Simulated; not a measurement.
**Anharmonic phonons and stability of InP (F-43m)**

Aim: the vibrations and stability of InP with thermal and zero-point motion included.

Main program and level: unnamed code; DFT PBE, scalar-relativistic, plane waves, PAW; PAW set soft_1.

The database entry behind the starting cell differs from later determinations by our own check (0.1 to 0.3 % short, probably kX units), so it need not match the best structure at ambient conditions.

## Step 1: Starting point

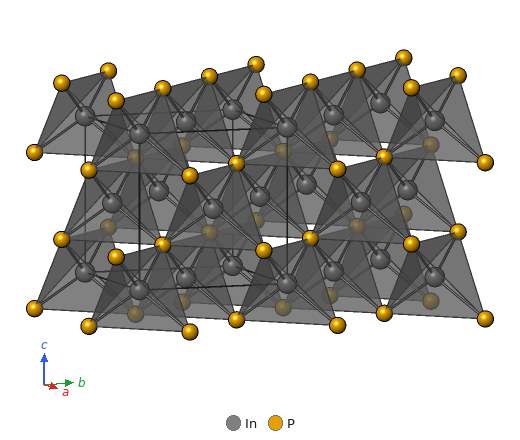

The cell as given, slightly off an axis (indium grey, phosphorus orange). 1×2×1 cells are drawn. This picture shows the conventional cell, with its axes. Some periodic images of atoms are drawn too.

Structure file:

```cif
data_structure
_symmetry_space_group_name_H-M 'P 1'
_symmetry_Int_Tables_number 1
_cell_length_a 4.1444
_cell_length_b 4.1444
_cell_length_c 4.1444
_cell_angle_alpha 60.000
_cell_angle_beta 60.000
_cell_angle_gamma 60.000
_cell_volume 50.33
loop_
_atom_site_label
_atom_site_type_symbol
_atom_site_fract_x
_atom_site_fract_y
_atom_site_fract_z
_atom_site_occupancy
In1 In 0.00000 0.00000 0.00000 1
P2 P 0.25000 0.25000 0.25000 1
```

## Step 2: Probe on a coarse mesh

Before spending time, one coarse run tells the gap and the pressure of the starting cell.

The input, input.yaml:

```yaml
crystal:
  lattice:
    - [0.0, 2.9305, 2.9305]
    - [2.9305, 0.0, 2.9305]
    - [2.9305, 2.9305, 0.0]
  atoms:
    - { symbol: In, position: [0.0, 0.0, 0.0] }
    - { symbol: P, position: [0.25, 0.25, 0.25] }
kpoints:
  mp_grid: { grid: [6, 6, 6] }
hamiltonian:
  xc: pbe
  pseudopotentials: { kind: paw, paw: { folder: soft_1 } }
scf:
  occupations: { method: gaussian, width: 0.1 }
  lower_state_search: "off"
output:
  forces: true
  stress: true
  eigenvalues: true
```

Launch:

```sh
$ dft run input.yaml --threads 8 --pin off --max-ram 16384MiB --backend cpu --events-out ev --progress --plain --runs-dir out
```

Numbers of over 12 decimals in the logs are rounded to 6 here.

Log:

```text
Engine: dft, aarch64-unknown-linux-gnu
Pseudopotentials: kind: paw
Pseudopotential: In, paw, valence charge 13, recommended cutoff 420 eV (normal), soft_1/In.paw
Pseudopotential: P, paw, valence charge 5, recommended cutoff 420 eV (normal), soft_1/P.paw
Functional definition: PBE
  parameter kappa = 0.804
  parameter beta = 0.066725
  exchange = pbe_x(kappa = kappa, mu = beta*pi^2/3)
  correlation = pbe_c(beta = beta)
Crystal: 2 atoms, lattice volume = 50.333 Å³
Basis set: ecut = 420 eV, 941 PW (Γ), exchange–correlation on 60×60×60 points (8 copies of the dense FFT grid, shifted against one another)
Bands: 13, of which v1, the nominal top of the filled ones, is band 9 counted from 1 (8 counted from 0)
Symmetry: 24 space group operations
Space group: F-43m (ITA 216), of the structure as read, at distance tolerance 3.7e-5 Å
k-points: 16 of 216 (time reversal used)
Non-local potential: In, projectors of the file, l = 0: 2, l = 1: 2, l = 2: 2, l = 3: 1
Non-local potential: P, projectors of the file, l = 0: 2, l = 1: 2, l = 2: 1
PAW form: soft (Blöchl's): semilocal exchange-correlation on the pseudo side does not see the compensation charge
PAW one-centre angular grid: In, 590 points (default); XC on 64 Gauss nodes
PAW one-centre angular grid: P, 110 points (default); XC on 64 Gauss nodes
Initial density: superposition of atomic densities (chi_scale 0.1, normalization cell, long waves kept (reshape's long-wave potential 0.00 eV rms))
Initial wavefunctions: pseudopotential atomic-orbital guess
Functional: x = pbe(κ = 0.804, μ = 0.219515), c = pbe(β = 0.066725)
SCF iter   1: F=—  HF=-6354.268618 eV  |F-HF|=—  |Δ(HF+E_count)|=         —  Δρ=3.50e-2  dr2=8.89e-1  ethr=3.10e-3  ⟨swp⟩=6.2  Hψ=1450  notcnv=0
preconditioner: auto → none  [insulator: Δε(μ)=0.994 eV  Ē_g=14.497 eV  σ=0.100 eV  W_gap=1.00  n_scr=14 (ndim 8)  ℏωp=22.2 eV  f_vac=0.000  D(μ)=0.00/eV (n_scr^D=0)  ε∞_Penn≈3.3]
SCF iter   2: F=—  HF=-6354.046240 eV  |F-HF|=—  |Δ(HF+E_count)|=   2.22e-1  Δρ=1.59e-2  dr2=9.05e-2  ethr=3.10e-3  ⟨swp⟩=3.2  Hψ=505  notcnv=0
SCF iter   3: F=—  HF=-6354.037925 eV  |F-HF|=—  |Δ(HF+E_count)|=   8.31e-3  Δρ=6.42e-3  dr2=1.48e-2  ethr=5.03e-4  ⟨swp⟩=2.7  Hψ=359  notcnv=0
SCF iter   4: F=—  HF=-6354.038294 eV  |F-HF|=—  |Δ(HF+E_count)|=   3.68e-4  Δρ=1.06e-3  dr2=3.95e-4  ethr=8.21e-5  ⟨swp⟩=2.7  Hψ=363  notcnv=0
SCF iter   5: F=—  HF=-6354.038197 eV  |F-HF|=—  |Δ(HF+E_count)|=   9.68e-5  Δρ=2.33e-4  dr2=1.27e-5  ethr=2.19e-6  ⟨swp⟩=2.1  Hψ=348  notcnv=0
SCF iter   6: F=—  HF=-6354.038215 eV  |F-HF|=—  |Δ(HF+E_count)|=   1.81e-5  Δρ=2.48e-5  dr2=2.03e-7  ethr=7.03e-8  ⟨swp⟩=3.0  Hψ=367  notcnv=0
SCF iter   7: F=-6354.038215 eV  HF=-6354.038215 eV  |F-HF|=3.42e-9  |Δ(HF+E_count)|=   2.34e-8  Δρ=2.99e-6  dr2=3.09e-9  ethr=5.56e-10  ⟨swp⟩=7.2  Hψ=1170  notcnv=0
SCF 1 converged in 7 iterations: F = -6354.038215 eV  dr2 = 3.09e-9
  greatest PAW one-centre occupation: 0.981 electrons in one spin orbital (limit 2), on the In atom at site 0 (counted from 0), in its partial waves of l = 2
SCF converged after 7 iterations
Free energy (F): -6354.038215 eV
Harris-Foulkes:  -6354.038215 eV  (|F-HF|=3.42e-9)
Internal energy: -6354.038215 eV  (E = F + TS)
E sigma→0 (E₀):  -6354.038215 eV
Fermi energy:    7.399725 eV
--- Per-component energies (eV) ---
  E_band       = -51.421707
  E_kinetic    = 287.936848
  E_local      = -1331.170163  (includes V_loc(G=0)·N_el)
  E_nonlocal   = 359.662669
  E_hartree    = 534.314952
  E_xc         = -215.537594
  E_vxc        = -150.077091  (∫ρ·V_xc dr)
  E_paw        = -4768.536789  (= ΣΔE_a)
  E_vpaw       = -286.403000  (= ΣTr[D̂ρ^β])
  E_aug_tail   = 0.000149  (compensation charges beyond the density's cutoff)
  E_ewald      = -1220.708286
  E_smearing   = -0.000000  (= −TS)
  E_closure    = 0.000000  (closes the sum)
  Σ components = -6354.038215   (vs F -6354.038215, Δ=0.00e0)
--- Forces (eV/Å), atoms counted from 1 ---
  atom   1  In     0.00000000     0.00000000     0.00000000
  atom   2  P     -0.00000000     0.00000000     0.00000000
  max |Σ_I F_I| component: 1.30e-16 eV/Å
--- Stress (GPa, compression-positive) ---
        3.347722       0.000000      -0.000000
       -0.000000       3.347722       0.000000
        0.000000       0.000000       3.347722
  P = ⅓ Tr σ = 3.3477 GPa (33.477 kbar)
--- Band table (eV; the first three rows and the last of 16) ---
  k-point 0: bands = [... 5 lower, -4.4810, 7.0364, 7.0364, 7.0364, 7.7482, 11.1212, 11.1212, 11.1212]
  k-point 1: bands = [... 5 lower, -4.1677, 4.8549, 6.7318, 6.7318, 8.8379, 11.5277, 11.5600, 11.5600]
  k-point 2: bands = [... 5 lower, -3.3590, 2.4721, 6.2595, 6.2595, 8.6915, 11.8993, 11.8993, 13.3058]
  k-point 15: bands = [... 5 lower, -2.0428, 1.3946, 4.2296, 4.2532, 10.3159, 10.6583, 13.8251, 14.1086]
```

Elapsed: 0.28 s, on 8 threads of Arm Neoverse V2, shared host; peak memory 0.31 GiB; 1.2 s of CPU time.

Numbers from this step:

- pressure: 3.348 GPa
- volume per atom: 25.17 Å³/atom
- gap on the k-mesh: 0.7117 eV

The start is under 3.3 GPa at this level and looks like an insulator or semiconductor on this mesh.

## Step 3: Relaxation

Phonons are second derivatives about a minimum, so cell and atoms are relaxed first, inside the symmetry of the start.

input.yaml, the sections that differ from step 2:

```yaml
kpoints:
  mp_grid: { grid: [8, 8, 8] }
scf:
  occupations: { method: gaussian, width: 0.02 }
  lower_state_search: "off"
relax:
  adjacent_minimum: "off"
  f_tol: 0.005
  max_steps: 80
  cell: { stress_tol: 0.05 }
# crystal, hamiltonian, output: as in step 2
```

Log:

```text
[...]
Crystal: 2 atoms, lattice volume = 50.333 Å³
Basis set: ecut = 420 eV, 941 PW (Γ), exchange–correlation on 60×60×60 points (8 copies of the dense FFT grid, shifted against one another)
Bands: 13, of which v1, the nominal top of the filled ones, is band 9 counted from 1 (8 counted from 0)
Symmetry: 24 space group operations
[...]
k-points: 29 of 512 (time reversal used)
[...]
SCF iter   1: F=—  HF=-6354.276076 eV  |F-HF|=—  |Δ(HF+E_count)|=         —  Δρ=3.48e-2  dr2=8.79e-1  ethr=3.10e-3  ⟨swp⟩=6.6  Hψ=2649  notcnv=0
[...]
SCF iter   7: F=-6354.048884 eV  HF=-6354.048884 eV  |F-HF|=9.80e-10  |Δ(HF+E_count)|=   5.76e-8  Δρ=2.98e-6  dr2=4.15e-9  ethr=5.56e-10  ⟨swp⟩=7.4  Hψ=2030  notcnv=0
SCF 1 converged in 7 iterations: F = -6354.048884 eV  dr2 = 4.15e-9
[...]
relax step   1: F+E_penalty+E_count = -6354.04888379 eV  Δ(F+E_penalty+E_count) = +0.000e0 eV  max|allowed force component| = 2.220e-16 eV/Å  Δτ_max = 0.0000 Å  P = +3.347 GPa  Ω = 50.333 Å³  (7 SCF iters, dr2 threshold 1.00e-7 eV, accepted)
Crystal: 2 atoms, lattice volume = 53.217 Å³
Basis set: ecut = 420 eV, 1037 PW (Γ), exchange–correlation on 60×60×60 points (8 copies of the dense FFT grid, shifted against one another)
[...]
iter 1 solved again at ethr=3.49e-5 eV; its pass at ethr=3.10e-3 eV (dr2=6.27e-3 eV) is discarded
[...]
SCF iter   6: F=-6354.073915 eV  HF=-6354.073915 eV  |F-HF|=1.12e-8  |Δ(HF+E_count)|=   9.20e-7  Δρ=4.31e-6  dr2=1.36e-8  ethr=1.11e-9  ⟨swp⟩=7.9  Hψ=2108  notcnv=0
SCF 2 converged in 6 iterations: F = -6354.073915 eV  dr2 = 1.36e-8
relax step   2: F+E_penalty+E_count = -6354.07391518 eV  Δ(F+E_penalty+E_count) = -2.503e-2 eV  max|allowed force component| = 9.946e-17 eV/Å  Δτ_max = 0.0000 Å  P = -0.340 GPa  Ω = 53.217 Å³  energy of the carried Pulay correction = -3.133e-4 eV  (6 SCF iters, dr2 threshold 2.00e-7 eV, accepted)
Crystal: 2 atoms, lattice volume = 52.937 Å³
[...]
SCF iter   4: F=-6354.074270 eV  HF=-6354.074270 eV  |F-HF|=1.01e-8  |Δ(HF+E_count)|=   2.70e-7  Δρ=1.81e-5  dr2=1.75e-7  ethr=1.11e-9  ⟨swp⟩=6.1  Hψ=1911  notcnv=0
SCF 3 converged in 4 iterations: F = -6354.074270 eV  dr2 = 1.75e-7
relax step   3: F+E_penalty+E_count = -6354.07426960 eV  Δ(F+E_penalty+E_count) = -3.544e-4 eV  max|allowed force component| = 7.864e-17 eV/Å  Δτ_max = 0.0000 Å  P = -0.030 GPa  Ω = 52.937 Å³  energy of the carried Pulay correction = -2.837e-4 eV  (4 SCF iters, dr2 threshold 2.00e-7 eV, accepted)
[...]
SCF iter   1: F=—  HF=-6354.074315 eV  |F-HF|=—  |Δ(HF+E_count)|=         —  Δρ=1.43e-4  dr2=5.99e-7  ethr=1.06e-6  ⟨swp⟩=3.5  Hψ=3802  notcnv=0
eigensolver tolerance schedule: the retry pair's looser diagonalisation over-reported the residual by 317.65 of it (diagonalisation noise at 0.12 of the residual, at the tolerance the schedule requests for it); recorded, not acted on — ethr = c·dr2/N_el stays at c = 1.0e-1
[...]
SCF iter   2: F=—  HF=-6354.074504 eV  |F-HF|=—  |Δ(HF+E_count)|=   1.90e-4  Δρ=7.10e-5  dr2=1.48e-7  ethr=3.33e-9  ⟨swp⟩=2.6  Hψ=674  notcnv=0
[...]
SCF iter   6: F=-6354.074569 eV  HF=-6354.074569 eV  |F-HF|=3.09e-11  |Δ(HF+E_count)|=  1.84e-10  Δρ=7.40e-8  dr2=9.85e-13  ethr=1.00e-12  ⟨swp⟩=7.3  Hψ=1943  notcnv=0
SCF 4 converged in 6 iterations: F = -6354.074569 eV  dr2 = 9.85e-13
relax step   4: F+E_penalty+E_count = -6354.07456885 eV  Δ(F+E_penalty+E_count) = -2.992e-4 eV  max|allowed force component| = 9.252e-17 eV/Å  Δτ_max = 0.0000 Å  P = -0.029 GPa  Ω = 52.937 Å³  stress off target by 2.94e-2 GPa  SCF on the basis re-selected at this cell (its energy is not comparable with the rows above)  (6 SCF iters)
basis re-selected at this cell: Δ(F+E_penalty+E_count) = -2.992e-4 eV, ΔP = +0.001 GPa vs the last step (what re-selecting the basis moved, of the pressure what is left beyond the Pulay correction that the steps carried, after the strain that the cell walked since its last selection, with what the two solves' SCF thresholds leave and, on support functions, any second-order correction that the steps lacked; it is no m [...]
SCF converged after 6 iterations
Free energy (F): -6354.074569 eV
[...]
Internal energy: -6354.074569 eV  (E = F + TS)
E sigma→0 (E₀):  -6354.074569 eV
Fermi energy:    6.625784 eV
[...]
--- Stress (GPa, compression-positive) ---
       -0.029426       0.000000       0.000000
       -0.000000      -0.029426       0.000000
        0.000000       0.000000      -0.029426
  P = ⅓ Tr σ = -0.0294 GPa (-0.294 kbar)
--- Band table (eV; the first three rows and the last of 29) ---
  k-point 0: bands = [... 5 lower, -4.7773, 6.4061, 6.4061, 6.4061, 6.8445, 10.4920, 10.4920, 10.4920]
  k-point 1: bands = [... 5 lower, -4.6129, 4.8554, 6.2356, 6.2356, 7.8624, 10.6054, 10.7516, 10.7516]
  k-point 2: bands = [... 5 lower, -4.1550, 3.0589, 5.8922, 5.8922, 8.0567, 11.1591, 11.1591, 11.5835]
  k-point 28: bands = [... 5 lower, -2.5541, 1.0086, 3.6598, 3.7152, 10.5792, 10.6910, 11.8468, 12.6113]
--- Relaxed structure (3 steps of the walk, 3 accepted, 1 SCFs on fresh bases) ---
  F+E_penalty+E_count = -6354.07456885 eV   max|allowed force component| = 9.252e-17 eV/Å   (the final SCF, on the basis selected at the relaxed cell)
  cell:  # Å, volume = 52.9369 Å³
    - [0, 2.980182, 2.980182]
    - [2.980182, 0, 2.980182]
    - [2.980182, 2.980182, 0]
  atoms:
    - { symbol: In, position: [0, 0, 0] }
    - { symbol: P, position: [0.25, 0.25, 0.25] }
```

Elapsed: 1.4 s, on 8 threads; peak memory 0.37 GiB.

Relaxation path:

```tsv
step	energy less that of the first step (eV)	largest force component (eV/Å)	pressure (GPa)	volume (Å³)
1	0.0000	0.0000	3.35	50.33
2	-0.0250	0.0000	-0.34	53.22
3	-0.0254	0.0000	-0.03	52.94
4*	-0.0257	0.0000	-0.03	52.94
```

Relaxation steps marked * repeat the geometry before them on a plane-wave basis chosen anew for their cell, so energy and pressure can jump there.

Forces are held to the 24 operations that the run works with; a distortion that breaks them can't arise in this run.

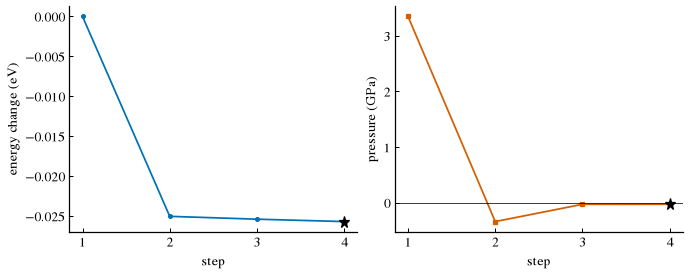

Energy and pressure along the relaxation. Stars mark steps on a basis chosen anew.

```tsv
conventional cell, symmetrised	before	after	change
a (Å)	5.861	5.960	+1.7 %
b (Å)	5.861	5.960	+1.7 %
c (Å)	5.861	5.960	+1.7 %
volume (Å³/atom)	25.17	26.47	+5.2 %
```

Final coordinates:

```xyz
2
Lattice="0.0000 2.9802 2.9802 2.9802 0.0000 2.9802 2.9802 2.9802 0.0000" Properties=species:S:1:pos:R:3 pbc="T T T"
In    0.0000    0.0000    0.0000
P     1.4901    1.4901    1.4901
```

Numbers from this step:

* pressure: -0.02943 GPa
* gap on the k-mesh: 0.4384 eV
* volume per atom: 26.47 Å³/atom

The relaxation ends with a pressure of -0.03 GPa.

## Step 4: A second relaxation

The relaxation is run once more from where the first one ended, as the script does after a large change of volume or of the gap, with mesh and occupations reviewed.

input.yaml, the sections that differ from step 3:

```yaml
crystal:
  lattice:
    - [0.0, 2.9801820719, 2.9801820719]
    - [2.9801820719, 0.0, 2.9801820719]
    - [2.9801820719, 2.9801820719, 0.0]
  atoms:
    - { symbol: In, position: [0.0, 0.0, 0.0] }
    - { symbol: P, position: [0.25, 0.25, 0.25] }
kpoints:
  mp_grid: { grid: [10, 10, 10] }
# hamiltonian, scf, output, relax: as in step 3
```

Log:

```text
[...]
Crystal: 2 atoms, lattice volume = 52.937 Å³
Basis set: ecut = 420 eV, 1037 PW (Γ), exchange–correlation on 60×60×60 points (8 copies of the dense FFT grid, shifted against one another)
Bands: 13, of which v1, the nominal top of the filled ones, is band 9 counted from 1 (8 counted from 0)
Symmetry: 24 space group operations
[...]
k-points: 47 of 1000 (time reversal used)
[...]
k-point 46: bands = [... 5 lower, -2.5617, 0.9935, 3.7105, 3.7582, 10.1940, 10.2894, 12.4180, 12.9361]
--- Relaxed structure (1 steps of the walk, 1 accepted, 1 SCFs on fresh bases) ---
[...]
cell:  # Å, volume = 52.9369 Å³
    - [0.0, 2.9801820719, 2.9801820719]
    - [2.9801820719, 0.0, 2.9801820719]
    - [2.9801820719, 2.9801820719, 0.0]
  atoms:
    - { symbol: In, position: [0.0, 0.0, 0.0] }
    - { symbol: P, position: [0.25, 0.25, 0.25] }
[key lines of the parts left out:]
SCF converged after 5 iterations
Free energy (F): -6354.076372 eV
Fermi energy:    6.624723 eV
P = ⅓ Tr σ = -0.0206 GPa (-0.206 kbar)
```

It took 1 s on 8 threads; peak memory 0.39 GiB.

Little changed from the start: no atom moved by 0.005 Å and no cell edge by 0.1 %.

Numbers from this step:

- pressure: -0.02058 GPa
- gap on the k-mesh: 0.4389 eV

## Step 5: Relaxing to small residual forces and stress

The thresholds are tightened for a last relaxation ahead of the phonons, and where mesh or smearing change with them the cell follows.

input.yaml, the sections that differ from step 4:

```yaml
scf:
  occupations: { method: fixed }
  lower_state_search: "off"
relax:
  adjacent_minimum: "off"
  f_tol: 0.001
  max_steps: 60
  cell: { stress_tol: 0.01 }
# crystal, kpoints, hamiltonian, output: as in step 4
```

Log:

```text
[...]
Crystal: 2 atoms, lattice volume = 52.937 Å³
Basis set: ecut = 420 eV, 1037 PW (Γ), exchange–correlation on 60×60×60 points (8 copies of the dense FFT grid, shifted against one another)
Bands: 13, of which v1, the nominal top of the filled ones, is band 9 counted from 1 (8 counted from 0)
Symmetry: 24 space group operations
[...]
k-points: 47 of 1000 (time reversal used)
[...]
k-point 46: bands = [... 5 lower, -2.5576, 0.9969, 3.7138, 3.7615, 10.1990, 10.2956, 12.4240, 12.9415]
--- Relaxed structure (2 steps of the walk, 2 accepted, 1 SCFs on fresh bases) ---
[...]
cell:  # Å, volume = 52.9153 Å³
    - [0, 2.979776, 2.979776]
    - [2.979776, 0, 2.979776]
    - [2.979776, 2.979776, 0]
  atoms:
    - { symbol: In, position: [0, 0, 0] }
    - { symbol: P, position: [0.25, 0.25, 0.25] }
[key lines of the parts left out:]
SCF converged after 6 iterations
Free energy (F): -6354.076375 eV
Fermi energy:    6.409702 eV
P = ⅓ Tr σ = 0.0037 GPa (0.037 kbar)
```

It took 1.4 s on 8 threads; peak memory 0.39 GiB.

Little changed from the start: no atom moved by 0.005 Å and no cell edge by 0.1 %.

This step gave:

```
pressure          : 0.003707 GPa
gap on the k-mesh : 0.4411 eV
volume per atom   : 26.46 Å³/atom
```

The residual pressure is 0.0037 GPa, small enough for phonons.

(Part 1 of 2 ends here.)

[Logs are printed without paths, hosts, clocks, repeated set-up lines and the standing remarks that a program may print on its own settings, such as how far it seeks lower states.]

[Hosts, paths, dates, database ids (printed as entryN), source tags and the programs' standing remarks are cut or masked in the printed files.]

[A step with changed settings may run another functional than the one named; its input shows which.]
